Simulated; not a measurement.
# Rb2ZnPb: a trial structure relaxed

Aim: relax a trial structure of Rb2ZnPb and see where it ends.

Computed with an electronic-structure code (DFT PBE, scalar-relativistic, plane waves, PAW, unless a step's input says otherwise).

## (1) Starting point

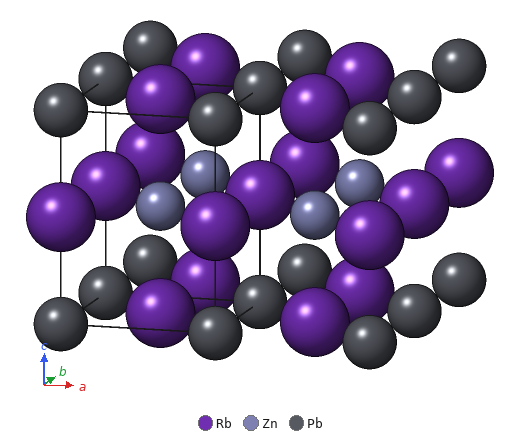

The starting structure, seen slightly off an axis (rubidium purple, zinc blue, lead dark grey). 2×2×1 cells are drawn. Atoms on the faces are drawn again on the opposite ones.

Coordinates:

```xyz
4
Lattice="4.6487 0.0000 0.0000 0.0000 4.6487 0.0000 0.0000 0.0000 6.3185" Properties=species:S:1:pos:R:3 pbc="T T T"
Rb    0.0000    0.0000    3.1592
Rb    2.3243    2.3243    0.0000
Zn    2.3243    2.3243    3.1592
Pb    0.0000    0.0000    0.0000
```

The cell is invented: species swapped into a database cell of LiNdS2 (P4/mmm, No. 123), with Pb on the Li sites, Zn on the Nd sites and Rb on the S sites. Its size is a rough estimate.

## (2) A first look at the guess

Contents of input.yaml:

```yaml
crystal:
  lattice:
    - [4.64868888, 0.0, 0.0]
    - [0.0, 4.64868888, 0.0]
    - [0.0, 0.0, 6.31845012]
  atoms:
    - { symbol: Rb, position: [0.0, 0.0, 0.5] }
    - { symbol: Rb, position: [0.5, 0.5, 0.0] }
    - { symbol: Zn, position: [0.5, 0.5, 0.5] }
    - { symbol: Pb, position: [0.0, 0.0, 0.0] }
basis:
  ecutwfc: 420
kpoints:
  mp_grid: { grid: [4, 4, 4] }
hamiltonian:
  xc: pbe
scf:
  occupations: { method: gaussian, width: 0.1 }
  lower_state_search: "off"
output:
  forces: true
  stress: true
  eigenvalues: true
```

Run with:

```
$ dft run input.yaml --threads 1 --pin off --max-ram 2048MiB --backend cpu --events-out ev --progress --plain --runs-dir out
```

The program printed, shortened:

```text
[...]
SCF converged after 9 iterations
Free energy (F): -21757.537208 eV
[...]
E sigma→0 (E₀):  -21757.525624 eV
Entropy (-TS):   -0.023168 eV (-5.792 meV/atom)
Fermi energy:    6.823999 eV
[...]
--- Forces (eV/Å), atoms counted from 1 ---
  atom   1  Rb     0.00000000     0.00000000     0.00000000
  atom   2  Rb    -0.00000000     0.00000000     0.00000000
  atom   3  Zn     0.00000000    -0.00000000    -0.00000000
  atom   4  Pb    -0.00000000     0.00000000     0.00000000
[...]
--- Stress (GPa, compression-positive) ---
        7.479316      -0.000000       0.000000
       -0.000000       7.479316      -0.000000
        0.000000      -0.000000      10.350908
  P = ⅓ Tr σ = 8.4365 GPa (84.365 kbar)
--- Band table (eV; the first three rows and the last of 18) ---
  k-point 0: bands = ["-20.7852", "-20.4266", "-10.0678", "-10.0344", "-10.0144", "-10.0144", "-10.0008", "-5.2083", "-4.9550", "-4.9550", "-4.6986", "-4.6197", "-4.6197", "-1.7856", "-0.6519", "-0.6257", "-0.6252", "-0.6134", "-0.6134", "2.5249", "6.8253", "8.2584", "8.2584", "8.6858", [...]
[...]
```

Wall time 4.7 s (1 thread of Arm Neoverse V1, shared host); peak memory 0.39 GiB.

The probe gives pressure 8.4 GPa, largest force 0.00 eV/Å, gap on this mesh none (metal). A guess like this is first relaxed loosely on the coarse mesh.

## (3) Coarse relaxation

input.yaml, as its differences from that of step 2:

```diff
@@ -23 +23,6 @@
   eigenvalues: true
+relax:
+  adjacent_minimum: "off"
+  f_tol: 0.04
+  max_steps: 70
+  cell: { stress_tol: 0.4 }
```

Run with:

```
$ dft run input.yaml --threads 1 --pin off --max-ram 2048MiB --backend cpu --events-out ev --progress --plain --runs-dir out
```

The program printed:

```text
Warning: RAYON_NUM_THREADS=1 ignored (pool sized by the plan → 1); use --threads N
Engine: dft, aarch64-unknown-linux-gnu
Pseudopotentials: kind: paw
Pseudopotential: Rb, paw, valence charge 9, recommended cutoff 420 eV (normal), Rb.paw
Pseudopotential: Zn, paw, valence charge 12, recommended cutoff 420 eV (normal), Zn.paw
Pseudopotential: Pb, paw, valence charge 14, recommended cutoff 420 eV (normal), Pb.paw
Functional definition: PBE
  parameter kappa = 0.804
  parameter beta = 0.06672455060314922
  exchange = pbe_x(kappa = kappa, mu = beta*pi^2/3)
  correlation = pbe_c(beta = beta)
Crystal: 4 atoms, lattice volume = 136.544 Å³
Basis set: ecut = 420 eV, 2653 PW (Γ), exchange–correlation on 64×64×90 points (8 copies of the dense FFT grid, shifted against one another)
Bands: 27, of which v1, the nominal top of the filled ones, is band 22 counted from 1 (21 counted from 0)
Symmetry: 16 space group operations
Space group: P4/mmm (ITA 123), of the structure as read, at distance tolerance 5.1e-5 Å
k-points: 18 of 64
Non-local potential: Rb, projectors of the file, l = 0: 3, l = 1: 2, l = 2: 2
Non-local potential: Zn, projectors of the file, l = 0: 2, l = 1: 2, l = 2: 3, l = 3: 1
Non-local potential: Pb, projectors of the file, l = 0: 2, l = 1: 2, l = 2: 2, l = 3: 2
PAW form: soft (Blöchl's): semilocal exchange-correlation on the pseudo side does not see the compensation charge
PAW one-centre angular grid: Rb, 110 points (default); XC on 64 Gauss nodes
PAW one-centre angular grid: Zn, 590 points (default); XC on 64 Gauss nodes
PAW one-centre angular grid: Pb, 590 points (default); XC on 64 Gauss nodes
Initial density: superposition of atomic densities (neutral atoms: chi_scale 0, normalization atom), corrected by the library's trained network
Initial wavefunctions: pseudopotential atomic-orbital guess
Functional: x = pbe(κ = 0.804, μ = 0.2195149727645171), c = pbe(β = 0.06672455060314922)
SCF iter   1: F=—  HF=-21757.540867 eV  |F-HF|=—  |Δ(HF+E_count)|=         —  Δρ=2.27e-3  dr2=1.77e-2  ethr=1.77e-3  ⟨swp⟩=8.4  Hψ=2508  notcnv=0
preconditioner: auto → Kerker (q_TF=auto, 2.259 Å⁻¹)  [metal: Δε(μ)=0.009 eV  Ē_g=12.114 eV  σ=0.100 eV  W_gap=0.05  n_scr=28 (ndim 8)  ℏωp=20.1 eV  f_vac=0.000  D(μ)=4.61/eV (n_scr^D=36)]
SCF iter   2: F=—  HF=-21757.538093 eV  |F-HF|=—  |Δ(HF+E_count)|=   2.77e-3  Δρ=1.54e-3  dr2=8.14e-3  ethr=4.03e-5  ⟨swp⟩=2.1  Hψ=810  notcnv=0
SCF iter   3: F=—  HF=-21757.538505 eV  |F-HF|=—  |Δ(HF+E_count)|=   4.12e-4  Δρ=1.50e-3  dr2=2.47e-3  ethr=1.85e-5  ⟨swp⟩=2.0  Hψ=603  notcnv=0  defer=3
SCF iter   4: F=—  HF=-21757.537177 eV  |F-HF|=—  |Δ(HF+E_count)|=   1.33e-3  Δρ=3.18e-4  dr2=1.86e-4  ethr=5.61e-6  ⟨swp⟩=2.0  Hψ=586  notcnv=0
SCF iter   5: F=—  HF=-21757.537203 eV  |F-HF|=—  |Δ(HF+E_count)|=   2.57e-5  Δρ=1.09e-4  dr2=2.57e-5  ethr=4.22e-7  ⟨swp⟩=2.0  Hψ=879  notcnv=0
SCF iter   6: F=—  HF=-21757.537208 eV  |F-HF|=—  |Δ(HF+E_count)|=   5.02e-6  Δρ=5.74e-5  dr2=4.91e-6  ethr=5.85e-8  ⟨swp⟩=2.0  Hψ=746  notcnv=0
SCF iter   7: F=—  HF=-21757.537208 eV  |F-HF|=—  |Δ(HF+E_count)|=   2.65e-8  Δρ=1.20e-5  dr2=5.98e-7  ethr=1.12e-8  ⟨swp⟩=2.0  Hψ=833  notcnv=0
SCF iter   8: F=—  HF=-21757.537208 eV  |F-HF|=—  |Δ(HF+E_count)|=   4.53e-9  Δρ=5.61e-6  dr2=1.23e-7  ethr=1.36e-9  ⟨swp⟩=2.0  Hψ=817  notcnv=0
SCF iter   9: F=-21757.537208 eV  HF=-21757.537208 eV  |F-HF|=5.39e-9  |Δ(HF+E_count)|=   3.00e-8  Δρ=1.91e-6  dr2=1.43e-8  ethr=2.27e-10  ⟨swp⟩=6.9  Hψ=1926  notcnv=0
SCF 1 converged in 9 iterations: F = -21757.537208 eV  dr2 = 1.43e-8
relax step   1: F+E_penalty+E_count = -21757.53720795 eV  Δ(F+E_penalty+E_count) = +0.000e0 eV  max|allowed force component| = 1.641e-28 eV/Å  Δτ_max = 0.0000 Å  P = +8.437 GPa  Ω = 136.544 Å³  (9 SCF iters, dr2 threshold 1.00e-7 eV, accepted)
Crystal: 4 atoms, lattice volume = 153.845 Å³
Basis set: ecut = 420 eV, 2963 PW (Γ), exchange–correlation on 64×64×90 points (8 copies of the dense FFT grid, shifted against one another)
Initial density: handed on by an earlier stage of this run
Initial wavefunctions: those handed on with the density
iter 1 solved again at ethr=7.67e-5 eV; its pass at ethr=3.10e-3 eV (dr2=3.37e-2 eV) is discarded
SCF iter   1: F=—  HF=-21758.256725 eV  |F-HF|=—  |Δ(HF+E_count)|=         —  Δρ=2.97e-3  dr2=3.77e-2  ethr=7.67e-5  ⟨swp⟩=1.1  Hψ=2946  notcnv=0
preconditioner: auto → Kerker (q_TF=auto, 2.215 Å⁻¹)  [metal: Δε(μ)=0.023 eV  Ē_g=12.046 eV  σ=0.100 eV  W_gap=0.13  n_scr=28 (ndim 8)  ℏωp=18.9 eV  f_vac=0.000  D(μ)=5.15/eV (n_scr^D=36)]
SCF iter   2: F=—  HF=-21758.249768 eV  |F-HF|=—  |Δ(HF+E_count)|=   6.96e-3  Δρ=1.48e-3  dr2=1.07e-2  ethr=7.67e-5  ⟨swp⟩=1.7  Hψ=586  notcnv=0
SCF iter   3: F=—  HF=-21758.247773 eV  |F-HF|=—  |Δ(HF+E_count)|=   2.00e-3  Δρ=1.13e-3  dr2=1.32e-3  ethr=2.43e-5  ⟨swp⟩=2.6  Hψ=834  notcnv=0
SCF iter   4: F=—  HF=-21758.246990 eV  |F-HF|=—  |Δ(HF+E_count)|=   7.82e-4  Δρ=3.27e-4  dr2=1.59e-4  ethr=2.99e-6  ⟨swp⟩=2.7  Hψ=816  notcnv=0
SCF iter   5: F=—  HF=-21758.246974 eV  |F-HF|=—  |Δ(HF+E_count)|=   1.58e-5  Δρ=7.57e-5  dr2=2.90e-5  ethr=3.61e-7  ⟨swp⟩=2.0  Hψ=658  notcnv=0
SCF iter   6: F=—  HF=-21758.246968 eV  |F-HF|=—  |Δ(HF+E_count)|=   6.12e-6  Δρ=3.73e-5  dr2=9.48e-6  ethr=6.60e-8  ⟨swp⟩=2.0  Hψ=814  notcnv=0
SCF iter   7: F=—  HF=-21758.246967 eV  |F-HF|=—  |Δ(HF+E_count)|=   1.76e-6  Δρ=1.65e-5  dr2=8.91e-7  ethr=2.15e-8  ⟨swp⟩=2.0  Hψ=525  notcnv=0
SCF iter   8: F=-21758.246966 eV  HF=-21758.246966 eV  |F-HF|=3.88e-8  |Δ(HF+E_count)|=   1.90e-7  Δρ=5.03e-6  dr2=7.84e-8  ethr=9.09e-10  ⟨swp⟩=8.0  Hψ=2539  notcnv=0
SCF 2 converged in 8 iterations: F = -21758.246966 eV  dr2 = 7.84e-8
relax step   2: F+E_penalty+E_count = -21758.24696633 eV  Δ(F+E_penalty+E_count) = -7.098e-1 eV  max|allowed force component| = 6.212e-30 eV/Å  Δτ_max = 0.0000 Å  P = +4.746 GPa  Ω = 153.845 Å³  energy of the carried Pulay correction = -1.283e-3 eV  (8 SCF iters, dr2 threshold 4.00e-7 eV, accepted)
Crystal: 4 atoms, lattice volume = 171.585 Å³
Basis set: ecut = 420 eV, 3363 PW (Γ), exchange–correlation on 64×64×90 points (8 copies of the dense FFT grid, shifted against one another)
iter 1 solved again at ethr=8.79e-5 eV; its pass at ethr=3.10e-3 eV (dr2=3.87e-2 eV) is discarded
SCF iter   1: F=—  HF=-21758.656209 eV  |F-HF|=—  |Δ(HF+E_count)|=         —  Δρ=2.55e-3  dr2=4.22e-2  ethr=8.79e-5  ⟨swp⟩=1.1  Hψ=2870  notcnv=0
preconditioner: auto → Kerker (q_TF=auto, 2.175 Å⁻¹)  [metal: Δε(μ)=0.026 eV  Ē_g=11.959 eV  σ=0.100 eV  W_gap=0.14  n_scr=28 (ndim 8)  ℏωp=17.9 eV  f_vac=0.000  D(μ)=4.99/eV (n_scr^D=36)]
SCF iter   2: F=—  HF=-21758.648963 eV  |F-HF|=—  |Δ(HF+E_count)|=   7.25e-3  Δρ=1.32e-3  dr2=1.19e-2  ethr=8.79e-5  ⟨swp⟩=1.1  Hψ=488  notcnv=0
SCF iter   3: F=—  HF=-21758.646539 eV  |F-HF|=—  |Δ(HF+E_count)|=   2.42e-3  Δρ=7.76e-4  dr2=8.65e-4  ethr=2.71e-5  ⟨swp⟩=2.0  Hψ=649  notcnv=0
SCF iter   4: F=—  HF=-21758.646113 eV  |F-HF|=—  |Δ(HF+E_count)|=   4.26e-4  Δρ=3.16e-4  dr2=1.84e-4  ethr=1.97e-6  ⟨swp⟩=3.0  Hψ=703  notcnv=0
SCF iter   5: F=—  HF=-21758.646044 eV  |F-HF|=—  |Δ(HF+E_count)|=   6.94e-5  Δρ=8.53e-5  dr2=3.02e-5  ethr=4.18e-7  ⟨swp⟩=2.1  Hψ=795  notcnv=0
SCF iter   6: F=—  HF=-21758.646034 eV  |F-HF|=—  |Δ(HF+E_count)|=   9.64e-6  Δρ=3.36e-5  dr2=5.54e-6  ethr=6.86e-8  ⟨swp⟩=2.8  Hψ=878  notcnv=0
SCF iter   7: F=-21758.646033 eV  HF=-21758.646033 eV  |F-HF|=9.65e-8  |Δ(HF+E_count)|=   6.62e-7  Δρ=8.95e-6  dr2=3.07e-7  ethr=9.09e-10  ⟨swp⟩=6.4  Hψ=2863  notcnv=0
SCF 3 converged in 7 iterations: F = -21758.646033 eV  dr2 = 3.07e-7
relax step   3: F+E_penalty+E_count = -21758.64603322 eV  Δ(F+E_penalty+E_count) = -3.991e-1 eV  max|allowed force component| = 1.296e-28 eV/Å  Δτ_max = 0.0000 Å  P = +2.432 GPa  Ω = 171.585 Å³  energy of the carried Pulay correction = -2.449e-3 eV  (7 SCF iters, dr2 threshold 4.00e-7 eV, accepted)
[... 14 lines left out ...]
relax step   4: F+E_penalty+E_count = -21758.83854032 eV  Δ(F+E_penalty+E_count) = -1.925e-1 eV  max|allowed force component| = 7.119e-29 eV/Å  Δτ_max = 0.0000 Å  P = +0.750 GPa  Ω = 191.224 Å³  energy of the carried Pulay correction = -3.596e-3 eV  (8 SCF iters, dr2 threshold 4.00e-7 eV, accepted)
[... 13 lines left out ...]
relax step   5: F+E_penalty+E_count = -21758.86327623 eV  Δ(F+E_penalty+E_count) = -2.474e-2 eV  max|allowed force component| = 5.374e-30 eV/Å  Δτ_max = 0.0000 Å  P = +0.039 GPa  Ω = 201.492 Å³  energy of the carried Pulay correction = -4.144e-3 eV  (7 SCF iters, dr2 threshold 4.00e-7 eV, accepted)
[... 17 lines left out ...]
relax step   6: F+E_penalty+E_count = -21758.90113976 eV  Δ(F+E_penalty+E_count) = -3.786e-2 eV  max|allowed force component| = 1.065e-29 eV/Å  Δτ_max = 0.0000 Å  P = +0.431 GPa  Ω = 201.492 Å³  stress off target by 5.73e-1 GPa  SCF on the basis re-selected at this cell (its energy is not comparable with the rows above)  (11 SCF iters)
[... 13 lines left out ...]
relax step   7: F+E_penalty+E_count = -21758.91328588 eV  Δ(F+E_penalty+E_count) = -1.215e-2 eV  max|allowed force component| = 2.441e-30 eV/Å  Δτ_max = 0.0000 Å  P = +0.160 GPa  Ω = 208.120 Å³  energy of the carried Pulay correction = -3.549e-4 eV  (7 SCF iters, dr2 threshold 4.00e-7 eV, accepted)
Basis set: ecut = 420 eV, 4129 PW (Γ), exchange–correlation on 72×72×108 points (8 copies of the dense FFT grid, shifted against one another)
iter 1 solved again at ethr=4.51e-7 eV; its pass at ethr=3.10e-3 eV (dr2=1.98e-4 eV) is discarded
SCF iter   1: F=—  HF=-21758.911065 eV  |F-HF|=—  |Δ(HF+E_count)|=         —  Δρ=1.65e-4  dr2=4.55e-6  ethr=4.51e-7  ⟨swp⟩=3.2  Hψ=3819  notcnv=0
preconditioner: auto → Kerker (q_TF=auto, 2.106 Å⁻¹)  [metal: Δε(μ)=0.117 eV  Ē_g=9.628 eV  σ=0.100 eV  W_gap=0.48  n_scr=36 (ndim 8)  ℏωp=14.1 eV  f_vac=0.001  D(μ)=4.98/eV (n_scr^D=36)]
SCF iter   2: F=—  HF=-21758.912925 eV  |F-HF|=—  |Δ(HF+E_count)|=   1.86e-3  Δρ=8.59e-5  dr2=1.02e-6  ethr=1.04e-8  ⟨swp⟩=2.0  Hψ=819  notcnv=0
SCF iter   3: F=—  HF=-21758.913515 eV  |F-HF|=—  |Δ(HF+E_count)|=   5.90e-4  Δρ=3.53e-5  dr2=4.22e-7  ethr=2.31e-9  ⟨swp⟩=2.0  Hψ=632  notcnv=0
SCF iter   4: F=—  HF=-21758.913615 eV  |F-HF|=—  |Δ(HF+E_count)|=   1.00e-4  Δρ=1.31e-5  dr2=2.36e-7  ethr=9.58e-10  ⟨swp⟩=2.0  Hψ=624  notcnv=0
SCF iter   5: F=—  HF=-21758.913622 eV  |F-HF|=—  |Δ(HF+E_count)|=   6.92e-6  Δρ=1.38e-6  dr2=1.96e-8  ethr=5.36e-10  ⟨swp⟩=2.0  Hψ=604  notcnv=0
SCF iter   6: F=—  HF=-21758.913622 eV  |F-HF|=—  |Δ(HF+E_count)|=   1.81e-8  Δρ=6.29e-7  dr2=2.61e-9  ethr=4.46e-11  ⟨swp⟩=2.0  Hψ=535  notcnv=0
SCF iter   7: F=-21758.913622 eV  HF=-21758.913622 eV  |F-HF|=1.12e-9  |Δ(HF+E_count)|=   1.46e-8  Δρ=2.21e-7  dr2=3.04e-10  ethr=5.82e-12  ⟨swp⟩=5.1  Hψ=1785  notcnv=0
SCF 8 converged in 7 iterations: F = -21758.913622 eV  dr2 = 3.04e-10
relax step   8: F+E_penalty+E_count = -21758.91362205 eV  Δ(F+E_penalty+E_count) = -3.362e-4 eV  max|allowed force component| = 1.616e-29 eV/Å  Δτ_max = 0.0000 Å  P = +0.159 GPa  Ω = 208.120 Å³  stress off target by 2.35e-1 GPa  SCF on the basis re-selected at this cell (its energy is not comparable with the rows above)  (7 SCF iters)
basis re-selected at this cell: Δ(F+E_penalty+E_count) = -3.362e-4 eV, ΔP = -0.001 GPa vs the last step (what re-selecting the basis moved, of the pressure what is left beyond the Pulay correction that the steps carried, after the strain that the cell walked since its last selection, with what the two solves' SCF thresholds leave and, on support functions, any second-order correction that the steps lacked; it is no measure of the basis error at this ecutwfc). The dense FFT grid was sized anew with the basis: this SCF ran on 36×36×54 points, the steps before it on 36×36×50, so part of this shift can come from that change (see relax.cell in the input reference). This SCF's stress stands 2.35e-1 GPa from its target on what of the cell is left free (relax.cell.stress_tol is 4.00e-1 GPa) and its largest allowed force component is 1.62e-29 eV/Å (relax.f_tol is 4.00e-2 eV/Å): within both
SCF converged after 7 iterations
Free energy (F): -21758.913622 eV
Harris-Foulkes:  -21758.913622 eV  (|F-HF|=1.12e-9)
Internal energy: -21758.888726 eV  (E = F + TS)
E sigma→0 (E₀):  -21758.901174 eV
Entropy (-TS):   -0.024896 eV (-6.224 meV/atom)
Fermi energy:    3.458593 eV
--- Per-component energies (eV) ---
  E_band       = -363.970493
  E_kinetic    = 801.494795
  E_local      = -4940.089846  (includes V_loc(G=0)·N_el)
  E_nonlocal   = 1308.218931
  E_hartree    = 1860.986661
  E_xc         = -614.751191
  E_vxc        = -452.047669  (∫ρ·V_xc dr)
  E_paw        = -17468.074253  (= ΣΔE_a)
  E_vpaw       = -803.519661  (= ΣTr[D̂ρ^β])
  E_aug_tail   = -0.000299  (compensation charges beyond the density's cutoff)
  E_ewald      = -2706.673525
  E_smearing   = -0.024896  (= −TS)
  E_closure    = -0.000000  (closes the sum)
  Σ components = -21758.913622   (vs F -21758.913622, Δ=0.00e0)
--- Forces (eV/Å), atoms counted from 1 ---
  atom   1  Rb    -0.00000000     0.00000000     0.00000000
  atom   2  Rb    -0.00000000     0.00000000     0.00000000
  atom   3  Zn    -0.00000000     0.00000000     0.00000000
  atom   4  Pb     0.00000000     0.00000000     0.00000000
  max |Σ_I F_I| component: 2.37e-29 eV/Å
--- Stress (GPa, compression-positive) ---
        0.120863       0.000000      -0.000000
        0.000000       0.120863      -0.000000
       -0.000000      -0.000000       0.235336
  P = ⅓ Tr σ = 0.1590 GPa (1.590 kbar)
--- Band table (eV; the first three rows and the last of 18) ---
  k-point 0: bands = ["-24.4159", "-24.0144", "-13.2493", "-13.2310", "-13.1853", "-13.1830", "-13.1830", "-8.5487", "-8.5487", "-8.4910", "-8.1795", "-8.1204", "-8.1204", "-4.5419", "-3.8406", "-3.8367", "-3.8358", "-3.8217", "-3.8217", "-0.3646", "3.1283", "4.3502", "4.3502", "5.7846", "5.8863", "6.1294", "6.1294"]
  k-point 1: bands = ["-24.4159", "-24.0144", "-13.2493", "-13.2310", "-13.1867", "-13.1831", "-13.1831", "-8.5482", "-8.5482", "-8.4934", "-8.1844", "-8.1207", "-8.1207", "-4.5000", "-3.8406", "-3.8367", "-3.8325", "-3.8214", "-3.8214", "-0.3501", "3.1008", "4.3425", "4.3425", "4.7053", "5.8965", "5.8965", "5.9283"]
  k-point 2: bands = ["-24.4159", "-24.0144", "-13.2493", "-13.2310", "-13.1881", "-13.1831", "-13.1831", "-8.5478", "-8.5478", "-8.4957", "-8.1893", "-8.1210", "-8.1210", "-4.4572", "-3.8406", "-3.8367", "-3.8292", "-3.8211", "-3.8211", "-0.3389", "3.1791", "4.0029", "4.3349", "4.3349", "5.7375", "5.7375", "6.3338"]
  k-point 17: bands = ["-24.4144", "-24.0128", "-13.2492", "-13.2253", "-13.1867", "-13.1840", "-13.1840", "-8.5816", "-8.5816", "-8.4867", "-8.1806", "-8.1612", "-8.1612", "-4.2871", "-3.8423", "-3.8252", "-3.8236", "-3.8236", "-3.8236", "0.2276", "3.1925", "3.1925", "3.3476", "4.2105", "4.2105", "4.6529", "7.8360"]
--- Relaxed structure (6 steps of the walk, 6 accepted, 2 SCFs on fresh bases) ---
  F+E_penalty+E_count = -21758.91362205 eV   max|allowed force component| = 1.616e-29 eV/Å   (the final SCF, on the basis selected at the relaxed cell)
  cell:  # Å, volume = 208.1203 Å³
    - [5.273672002307468, -4.563973352442621e-34, -1.2540060115997107e-32]
    - [9.345278769287271e-34, 5.273672002307468, -1.4343916250533953e-33]
    - [-1.6099055129248915e-32, -1.949610345927392e-33, 7.483215755316461]
  atoms:
    - { symbol: Rb, position: [-5.881152367293934e-35, -3.0384352414396486e-34, 0.5] }
    - { symbol: Rb, position: [0.5, 0.5, 6.734146540467475e-35] }
    - { symbol: Zn, position: [0.5, 0.5, 0.5] }
    - { symbol: Pb, position: [1.8079903442321476e-35, -4.251786411756227e-34, -6.733030291075466e-35] }
```

Run time: 46 s. Hardware: 1 thread of Arm Neoverse V1, shared host; peak memory 0.46 GiB.

Relaxation path:

```csv
step,energy from step 1 (eV/cell),largest force component (eV/Å),pressure (GPa),volume (Å³)
1,0.0000,0.0000,8.44,136.54
2,-0.7098,0.0000,4.75,153.85
3,-1.1088,0.0000,2.43,171.58
4,-1.3013,0.0000,0.75,191.22
5,-1.3261,0.0000,0.04,201.49
6,-1.3639,0.0000,0.43,201.49
7,-1.3761,0.0000,0.16,208.12
8,-1.3764,0.0000,0.16,208.12
```

Step 1 is the start. Steps 6, 8 each repeat the geometry before them on a plane-wave basis chosen anew, so the energy can jump there without any move.

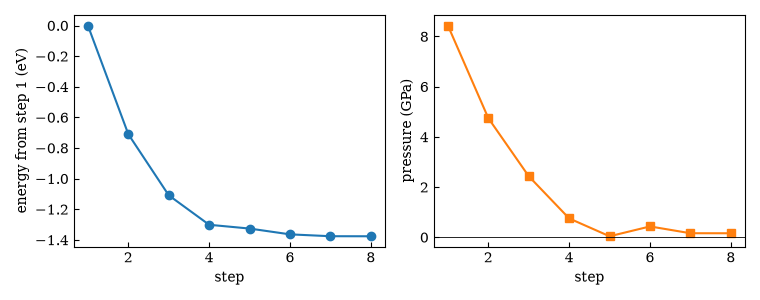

Energy and pressure along the relaxation.

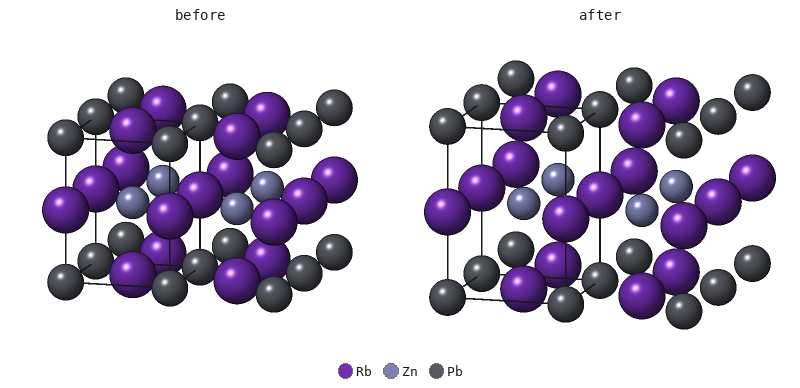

The structure before (left) and after (right) the relaxation, drawn at the same scale.

|  | before | after | change |
| --- | --- | --- | --- |
| a (Å) | 4.649 | 5.274 | +13.4 % |
| b (Å) | 4.649 | 5.274 | +13.4 % |
| c (Å) | 6.318 | 7.483 | +18.4 % |
| volume (Å³/atom) | 34.14 | 52.03 | +52.4 % |
| shortest distance (Å) | 3.159 | 3.729 | +18.0 % |
| space group (0.01 Å) | P4/mmm | P4/mmm | same |

The run keeps the 16 symmetry operations of the start, so it could not have lowered the symmetry.

(Part 1 of 2 ends here.)
